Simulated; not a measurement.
## Run report: TiW, single-point calculation

System: TiW (Cmmm, 2 atoms in the cell).
Method: DFT, PBEsol, plane waves, PAW, no spin polarisation.

The structure derives from a Materials Project entry. Some settings of this run were made unusual or wrong on purpose. Figures and captions count atoms from 1; the log counts them from 0 in places.

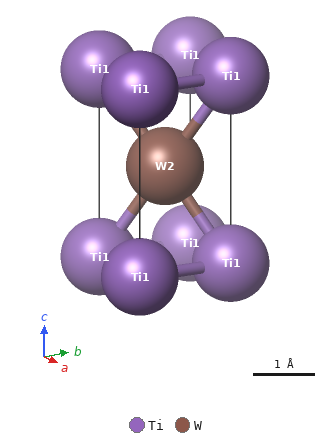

The structure as given in the input (ball-and-stick view of the cell of the calculation, seen slightly off an axis; atoms are numbered from 1 in the order of the input). An atom can appear more than once, as a periodic image. Near neighbours in the periodic cell (some may lie outside the picture): Ti has 4 Ti at 1.93 Å and 4 W at 1.92 Å; W has 4 Ti at 1.92 Å and 4 W at 1.93 Å.

### Input
```yaml
crystal:
  lattice:
    - [1.1156079, -1.57824439, 0.0]
    - [1.1156079, 1.57824439, 0.0]
    - [0.0, 0.0, 3.12768245]
  atoms:
    - { symbol: Ti, position: [0.0, 0.0, 0.0] }
    - { symbol: W, position: [0.5, 0.5, 0.5] }
basis:
  ecutwfc: 420
  ecutrho_ratio: 4
kpoints:
  mp_grid: { grid: [14, 14, 8] }
hamiltonian:
  xc: pbesol
scf:
  occupations: { method: gaussian, width: 0.05 }
  max_iter: 80
output:
  forces: true
  stress: true
```

Launched with:
```bash
dft run input.yaml --threads 4 --pin off --max-ram 9216MiB --backend cpu --events-out ev --progress --plain --runs-dir out
```

### The program's output
```
Engine: dft, aarch64-unknown-linux-gnu
Pseudopotentials: kind: paw
Pseudopotential: Ti, paw, valence charge 12, recommended cutoff 420 eV (normal), Ti.paw
Pseudopotential: W, paw, valence charge 14, recommended cutoff 420 eV (normal), W.paw
Functional definition: PBEsol
  exchange = pbesol_x
  correlation = pbesol_c
Crystal: 2 atoms, lattice volume = 11.014 Å³
Basis set: ecut = 420 eV, 201 PW (Γ), exchange–correlation on 30×30×48 points (8 copies of the dense FFT grid, shifted against one another)
Bands: 17, of which v1, the nominal top of the filled ones, is band 13 counted from 1 (12 counted from 0)
Symmetry: 8 space group operations
Space group: Cmmm (ITA 65), of the structure as read, at distance tolerance 2.2e-5 Å
k-points: 285 of 1568
Non-local potential: Ti, projectors of the file, l = 0: 3, l = 1: 2, l = 2: 3, l = 3: 1
Non-local potential: W, projectors of the file, l = 0: 3, l = 1: 2, l = 2: 2, l = 3: 1
PAW form: soft (Blöchl's): semilocal exchange-correlation on the pseudo side does not see the compensation charge
PAW frozen core: Ti, regenerated for the run's functional, and the local potential with it (the file was generated under x = pbe(κ = 0.804, μ = 0.2195149727645171), c = pbe(β = 0.06672455060314922))
PAW frozen core: W, regenerated for the run's functional, and the local potential with it (the file was generated under x = pbe(κ = 0.804, μ = 0.2195149727645171), c = pbe(β = 0.06672455060314922))
PAW one-centre angular grid: Ti, 590 points (default); XC on 64 Gauss nodes
PAW one-centre angular grid: W, 590 points (default); XC on 64 Gauss nodes
Initial density: superposition of atomic densities (neutral atoms: chi_scale 0, normalization atom), corrected by the library's trained network
Initial wavefunctions: pseudopotential atomic-orbital guess
Functional: x = pbesol(κ = 0.804, μ = 0.12345679012345678), c = pbesol(β = 0.046)
SCF iter   1: F=—  HF=-12719.067562 eV  |F-HF|=—  |Δ(HF+E_count)|=         —  Δρ=9.79e-1  dr2=1.11e2  ethr=1.77e-3  ⟨swp⟩=5.5  Hψ=24368  notcnv=0
preconditioner: auto → none  [metal: Δε(μ)=0.029 eV  Ē_g=31.032 eV  σ=0.050 eV  W_gap=0.30  n_scr=2 (ndim 8)  ℏωp=52.6 eV  f_vac=0.001  D(μ)=0.47/eV (n_scr^D=2)  sad-step TF]
SCF iter   2: F=—  HF=-12702.267450 eV  |F-HF|=—  |Δ(HF+E_count)|=    1.68e1  Δρ=6.62e-1  dr2=5.38e1  ethr=1.77e-3  ⟨swp⟩=4.0  Hψ=13977  notcnv=0  defer=46
SCF iter   3: F=—  HF=-12689.490867 eV  |F-HF|=—  |Δ(HF+E_count)|=    1.28e1  Δρ=5.12e-2  dr2=1.38e-1  ethr=1.77e-3  ⟨swp⟩=5.6  Hψ=19315  notcnv=0  defer=56
SCF iter   4: F=—  HF=-12689.392150 eV  |F-HF|=—  |Δ(HF+E_count)|=   9.87e-2  Δρ=1.30e-2  dr2=9.63e-3  ethr=5.29e-4  ⟨swp⟩=3.3  Hψ=12409  notcnv=0  defer=75
SCF iter   5: F=—  HF=-12689.386340 eV  |F-HF|=—  |Δ(HF+E_count)|=   5.81e-3  Δρ=1.67e-3  dr2=2.17e-4  ethr=3.70e-5  ⟨swp⟩=2.2  Hψ=10049  notcnv=0  defer=76
SCF iter   6: F=—  HF=-12689.386392 eV  |F-HF|=—  |Δ(HF+E_count)|=   5.17e-5  Δρ=3.12e-4  dr2=9.04e-6  ethr=8.36e-7  ⟨swp⟩=2.5  Hψ=8794  notcnv=0  defer=76
SCF iter   7: F=—  HF=-12689.386395 eV  |F-HF|=—  |Δ(HF+E_count)|=   3.41e-6  Δρ=1.09e-4  dr2=8.31e-7  ethr=3.48e-8  ⟨swp⟩=2.0  Hψ=8271  notcnv=0  defer=76
SCF iter   8: F=-12689.386395 eV  HF=-12689.386395 eV  |F-HF|=1.20e-9  |Δ(HF+E_count)|=   2.44e-7  Δρ=7.38e-6  dr2=2.06e-9  ethr=3.85e-10  ⟨swp⟩=8.9  Hψ=29680  notcnv=0
SCF 1 converged in 8 iterations: F = -12689.386395 eV  dr2 = 2.06e-9
  greatest PAW one-centre occupation: 1.023 electrons in one spin orbital (limit 2), on the Ti atom at site 0 (counted from 0), in its partial waves of l = 1
SCF converged after 8 iterations
Free energy (F): -12689.386395 eV
Harris-Foulkes:  -12689.386395 eV  (|F-HF|=1.20e-9)
Internal energy: -12689.385190 eV  (E = F + TS)
E sigma→0 (E₀):  -12689.385793 eV
Entropy (-TS):   -0.001205 eV (-0.603 meV/atom)
Fermi energy:    56.066780 eV
--- Per-component energies (eV) ---
  E_band       = 645.121748
  E_kinetic    = 881.459329
  E_local      = 48.679150  (includes V_loc(G=0)·N_el)
  E_nonlocal   = 57.843051
  E_hartree    = 205.987156
  E_xc         = -397.363625
  E_vxc        = -406.241256  (∫ρ·V_xc dr)
  E_paw        = -9496.180915  (= ΣΔE_a)
  E_vpaw       = -348.593327  (= ΣTr[D̂ρ^β])
  E_aug_tail   = 0.000060  (compensation charges beyond the density's cutoff)
  E_ewald      = -3990.170573
  E_core_change = 0.361176  (= ΣΔE_core)
  E_smearing   = -0.001205  (= −TS)
  E_closure    = -0.000000  (closes the sum)
  Σ components = -12689.386395   (vs F -12689.386395, Δ=0.00e0)
--- Forces (eV/Å), atoms counted from 1 ---
  atom   1  Ti     0.00000000     0.00000000     0.00000000
  atom   2  W      0.00000000     0.00000000     0.00000000
  max |Σ_I F_I| component: 3.94e-31 eV/Å
--- Stress (GPa, compression-positive) ---
     1581.878261       0.000000       0.000000
        0.000000    1618.119421       0.000000
        0.000000       0.000000    1438.537462
  P = ⅓ Tr σ = 1546.1784 GPa (15461.784 kbar)
```

### What the run reported

```json
{"quantity": "outcome", "value": "converged"}
{"quantity": "space group (tolerance 0.01 Å)", "value": "Cmmm (65)"}
{"quantity": "electrons treated", "value": "26"}
{"quantity": "free energy", "value": "−12689.3864 eV"}
{"quantity": "Fermi energy", "value": "56.067 eV"}
{"quantity": "pressure", "value": "1546.18 GPa"}
{"quantity": "largest force (length of the vector)", "value": "under 0.001 eV/Å"}
{"quantity": "hardware", "value": "4 threads of Arm Neoverse V1, 24 GiB of memory available, shared host"}
{"quantity": "wall time", "value": "2 s (CPU time 6.8 s)"}
{"quantity": "peak memory", "value": "0.35 GiB"}
```

### Diagnosis

The input was spoiled on purpose: a lattice far too small (`crystal.lattice`). The atoms are squeezed together and the pressure is enormous. The run converged all the same; its numbers are those of the faulty input and shouldn't be used.
